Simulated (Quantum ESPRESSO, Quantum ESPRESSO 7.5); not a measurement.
# Complex bands of SiC (zinc blende type) under compression and tension

Wanted: energy, gap and decay constants of SiC (zinc blende type) over a range of lattice constants.

Calculated with Quantum ESPRESSO 7.5; plane-wave DFT, PBE, GBRV ultrasoft pseudopotentials.

**What experiment says.**

“Insight into the structural, elastic and electronic properties of a new orthorhombic 6O-SiC polytype” (2020, pmc:7200658) quotes from earlier work for SiC, cubic 3C zincblende (literature value): band gap (indirect gap) 2.4 eV [literature value; measurement temperature and method not stated].

**1. The starting structure**

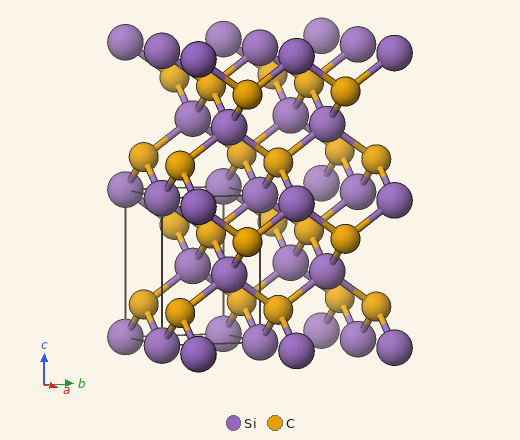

The starting structure, seen from the side, with the c axis up (silicon purple, carbon orange). 2×2×2 cells are drawn. Some periodic images of atoms are drawn too.

**2. Ground state, a = 4.117 Å**

pwcond needs a cell whose third axis lies along the current and stands perpendicular to the other two.

File a0.scf.in:

```
&control
  prefix = 'a0.scf'
  outdir = './out'
  pseudo_dir = './pseudo'
  calculation = 'scf'
  tprnfor = .true.
/
&system
  ibrav = 0
  nat = 4
  ntyp = 2
  ecutwfc = 40
  ecutrho = 200
  occupations = 'fixed'
  nbnd = 12
/
&electrons
  conv_thr = 1e-09
  mixing_beta = 0.6
  electron_maxstep = 120
/
ATOMIC_SPECIES
  Si  28.0850  si_pbe_v1.uspp.F.UPF
  C   12.0110  c_pbe_v1.2.uspp.F.UPF
CELL_PARAMETERS angstrom
  2.91115861814502 0.00000000000000 0.00000000000000
  0.00000000000000 2.91115861814502 0.00000000000000
  0.00000000000000 0.00000000000000 4.11700000000000
ATOMIC_POSITIONS crystal
  Si  0.000000000000 0.000000000000 0.000000000000
  C   0.500000000000 0.000000000000 0.250000000000
  Si  0.500000000000 0.500000000000 0.500000000000
  C   0.000000000000 0.500000000000 0.750000000000
K_POINTS automatic
  8 8 6 0 0 0
```

The run is started by

```sh
> OMP_NUM_THREADS=1 mpirun -n 4 pw.x -nk 4 -in a0.scf.in > a0.scf.out
```

Log:

```text
Program PWSCF v.7.5 starts
[citation notice left out]

     Parallel version (MPI & OpenMP), running on       4 processor cores
     Number of MPI processes:                 4
     Threads/MPI process:                     1

     MPI processes distributed on     1 nodes
[...]
Current dimensions of program PWSCF are:
     Max number of different atomic species (ntypx) = 10
     Max number of k-points (npk) =  40000
     Max angular momentum in pseudopotentials (lmaxx) =  4
     Found identity + ( -0.5000 -0.5000 -0.5000) symmetry
     This is a supercell, fractional translations are disabled
     Message from routine setup:
     using ibrav=0 with symmetry is DISCOURAGED, use correct ibrav instead

     K-points division:     npool     =       4
     Subspace diagonalization in iterative solution of the eigenvalue problem:
     a serial algorithm will be used

     G-vector sticks info
     --------------------
     sticks:   dense  smooth     PW     G-vecs:    dense   smooth      PW
     Sum         489     385    129                11259     8055    1489

     Using Slab Decomposition

     bravais-lattice index     =            0
     lattice parameter (alat)  =       5.5013  a.u.
     unit-cell volume          =     235.4557 (a.u.)^3
     number of atoms/cell      =            4
     number of atomic types    =            2
     number of electrons       =        16.00
     number of Kohn-Sham states=           12
     kinetic-energy cutoff     =      40.0000  Ry
     charge density cutoff     =     200.0000  Ry
     scf convergence threshold =      1.0E-09
     mixing beta               =       0.6000
     number of iterations used =            8  plain     mixing
     Exchange-correlation= SLA  PW   PBE  PBE
                           (   1   4   3   4   0   0   0)

     celldm(1)=   5.501292  celldm(2)=   0.000000  celldm(3)=   0.000000
     celldm(4)=   0.000000  celldm(5)=   0.000000  celldm(6)=   0.000000

     crystal axes: (cart. coord. in units of alat)
               a(1) = (   1.000000   0.000000   0.000000 )
               a(2) = (   0.000000   1.000000   0.000000 )
               a(3) = (   0.000000   0.000000   1.414214 )

     reciprocal axes: (cart. coord. in units 2 pi/alat)
               b(1) = (  1.000000  0.000000  0.000000 )
               b(2) = (  0.000000  1.000000  0.000000 )
               b(3) = (  0.000000  0.000000  0.707107 )

     PseudoPot. # 1 for Si read from file:
     ./pseudo/si_pbe_v1.uspp.F.UPF
     Pseudo is Ultrasoft + core correction, Zval =  4.0
     Generated by new atomic code, or converted to UPF format
     Using radial grid of  899 points,  6 beta functions with:
                l(1) =   0
                l(2) =   0
                l(3) =   1
                l(4) =   1
                l(5) =   2
                l(6) =   2
     Q(r) pseudized with  8 coefficients,  rinner =    0.900   0.900   0.900
                                                       0.900   0.900

     PseudoPot. # 2 for C  read from file:
     ./pseudo/c_pbe_v1.2.uspp.F.UPF
     Pseudo is Ultrasoft + core correction, Zval =  4.0
     Generated by new atomic code, or converted to UPF format
     Using radial grid of  721 points,  4 beta functions with:
                l(1) =   0
                l(2) =   0
                l(3) =   1
                l(4) =   1
     Q(r) pseudized with  8 coefficients,  rinner =    1.100   1.100   1.100

     atomic species   valence    mass     pseudopotential
     Si                4.00    28.08500     Si( 1.00)
     C                 4.00    12.01100     C ( 1.00)

      8 Sym. Ops. (no inversion) found

   Cartesian axes

     site n.     atom                  positions (alat units)
         1        Si     tau(   1) = (   0.0000000   0.0000000   0.0000000  )
         2        C      tau(   2) = (   0.5000000   0.0000000   0.3535534  )
         3        Si     tau(   3) = (   0.5000000   0.5000000   0.7071068  )
         4        C      tau(   4) = (   0.0000000   0.5000000   1.0606602  )

     number of k points=    60
                       cart. coord. in units 2pi/alat
        k(    1) = (   0.0000000   0.0000000   0.0000000), wk =   0.0052083
        k(    2) = (   0.0000000   0.0000000   0.1178511), wk =   0.0104167
        k(    3) = (   0.0000000   0.0000000   0.2357023), wk =   0.0104167
        k(    4) = (   0.0000000   0.0000000  -0.3535534), wk =   0.0052083
        k(    5) = (   0.0000000   0.1250000   0.0000000), wk =   0.0208333
        k(    6) = (   0.0000000   0.1250000   0.1178511), wk =   0.0416667
        k(    7) = (   0.0000000   0.1250000   0.2357023), wk =   0.0416667
        k(    8) = (   0.0000000   0.1250000  -0.3535534), wk =   0.0208333
        k(    9) = (   0.0000000   0.2500000   0.0000000), wk =   0.0208333
        k(   10) = (   0.0000000   0.2500000   0.1178511), wk =   0.0416667
[...]
k(   60) = (  -0.5000000  -0.5000000  -0.3535534), wk =   0.0052083

     Dense  grid:    11259 G-vectors     FFT dimensions: (  25,  25,  36)

     Smooth grid:     8055 G-vectors     FFT dimensions: (  24,  24,  32)

     Estimated max dynamical RAM per process >      20.81 MB

     Estimated total dynamical RAM >      75.01 MB

     Initial potential from superposition of free atoms

     starting charge      15.9986, renormalised to      16.0000
     Starting wfcs are   16 randomized atomic wfcs

     total cpu time spent up to now is        1.6 secs

     per-process dynamical memory:    17.1 Mb

     Self-consistent Calculation

     iteration #  1     ecut=    40.00 Ry     beta= 0.60
     Davidson diagonalization with overlap
     ethr =  1.00E-02,  avg # of iterations =  4.0

     total cpu time spent up to now is        2.2 secs

     total energy              =     -41.87094504 Ry
     estimated scf accuracy    <       1.02606350 Ry

     iteration #  2     ecut=    40.00 Ry     beta= 0.60
[...]
total energy              =     -42.14572247 Ry
     estimated scf accuracy    <       0.08350449 Ry

     iteration #  3     ecut=    40.00 Ry     beta= 0.60
[...]
total energy              =     -42.15461898 Ry
     estimated scf accuracy    <       0.00452396 Ry

     iteration #  4     ecut=    40.00 Ry     beta= 0.60
[...]
total energy              =     -42.15541290 Ry
     estimated scf accuracy    <       0.00136171 Ry

     iteration #  5     ecut=    40.00 Ry     beta= 0.60
[...]
total energy              =     -42.15577772 Ry
     estimated scf accuracy    <       0.00007293 Ry

     iteration #  6     ecut=    40.00 Ry     beta= 0.60
[...]
total energy              =     -42.15579790 Ry
     estimated scf accuracy    <       0.00000005 Ry

     iteration #  7     ecut=    40.00 Ry     beta= 0.60
[...]
total energy              =     -42.15579911 Ry
     estimated scf accuracy    <       0.00000017 Ry

     iteration #  8     ecut=    40.00 Ry     beta= 0.60
[...]
total energy              =     -42.15579912 Ry
     estimated scf accuracy    <       0.00000001 Ry

     iteration #  9     ecut=    40.00 Ry     beta= 0.60
[...]
End of self-consistent calculation

          k = 0.0000 0.0000 0.0000 (  1023 PWs)   bands (ev):

    -5.0684   0.8099   3.3433   8.2152   8.2152  11.7322  11.7323  11.7323
    12.9277  16.7041  20.0048  20.3298

          k = 0.0000 0.0000 0.1179 (  1011 PWs)   bands (ev):

    -4.8618  -0.2944   4.5892   8.3790   8.3790  11.2275  11.3615  11.3615
    13.3182  16.9309  19.6395  20.5976

          k = 0.0000 0.0000 0.2357 (  1016 PWs)   bands (ev):

    -4.2470  -1.8853   6.5477   8.8575   8.8575  10.0002  10.5176  10.5176
    14.4962  17.6192  18.2587  20.4574

          k = 0.0000 0.0000-0.3536 (  1008 PWs)   bands (ev):

    -3.2414  -3.2414   8.4005   8.4005   9.6057   9.6057   9.6058   9.6058
    16.3343  16.3343  18.8200  18.8200

          k = 0.0000 0.1250 0.0000 (  1021 PWs)   bands (ev):

    -4.8361   0.8839   3.5468   6.9625   8.3889  10.8098  11.2899  11.7220
    13.8001  17.8002  19.9765  20.4736

          k = 0.0000 0.1250 0.1179 (  1012 PWs)   bands (ev):

    -4.6309  -0.1417   4.5870   7.2985   8.5485   9.8823  11.3855  11.5400
    14.1472  18.0091  19.7481  20.6658

[...]
highest occupied, lowest unoccupied level (ev):    11.7323   12.9277

!    total energy              =     -42.15579912 Ry
     estimated scf accuracy    <          8.8E-10 Ry

     The total energy is the sum of the following terms:
     one-electron contribution =      14.51520560 Ry
     hartree contribution      =       4.42831989 Ry
     xc contribution           =     -16.78634696 Ry
     ewald contribution        =     -44.31297765 Ry

     convergence has been achieved in   9 iterations

     Forces acting on atoms (cartesian axes, Ry/au):

     atom    1 type  1   force =     0.00000000    0.00000000    0.00000000
     atom    2 type  2   force =     0.00000000    0.00000000    0.00000119
     atom    3 type  1   force =     0.00000000    0.00000000    0.00000000
     atom    4 type  2   force =     0.00000000    0.00000000   -0.00000119

     Total force =     0.000002     Total SCF correction =     0.000001
     SCF correction compared to forces is large: reduce conv_thr to get better values

[...]
=------------------------------------------------------------------------------=
   JOB DONE.
=------------------------------------------------------------------------------=
```

The job ended after 7.2 s (4 MPI ranks of Intel Xeon at 2.70GHz, shared host; peak memory 0.26 GiB; 27 s of CPU time).

This step gave:

```
free energy                          : -573.5589 eV
valence top, on the run's zero       : 11.73 eV
conduction bottom, on the run's zero : 12.93 eV
gap by band count                    : 1.195 eV
```

(Continued in part 2 of 4.)

[Logs are printed without paths, hosts, clocks, repeated set-up lines and the standing remarks that a program may print on its own settings, such as how far it seeks lower states.]

[Hosts, paths, dates, database ids (printed as entryN), source tags and the programs' standing remarks are cut or masked in the printed files.]

[Maps of the electrostatic potential energy from the unnamed code leave out the sawtooth potential of an applied field or a dipole correction, so their vacuum need not be flat; planar profiles and work functions include it.]
